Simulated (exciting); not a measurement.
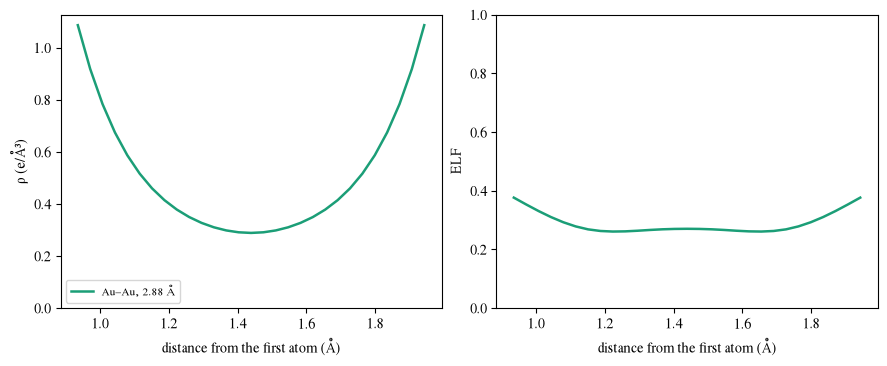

The picture shows: Au. Electron density and ELF along straight lines between neighbouring atoms. The curves leave out the atomic cores.

Space group Fm-3m.

The calculation used exciting, Kohn-Sham DFT of a periodic cell, PBE, all-electron LAPW+lo, shipped species files.

> What can be read from the curves?

Au–Au (2.88 Å): ρ is about 0.29 e/Å³ halfway; the ELF is about 0.25 at the midpoint: no localised pair shows between them.

Run time: the PBE single point behind this took 43 s on one thread of Arm Neoverse V2. Command: `OMP_NUM_THREADS=1 exciting_smp`. The host was shared with other jobs, which can slow a run.
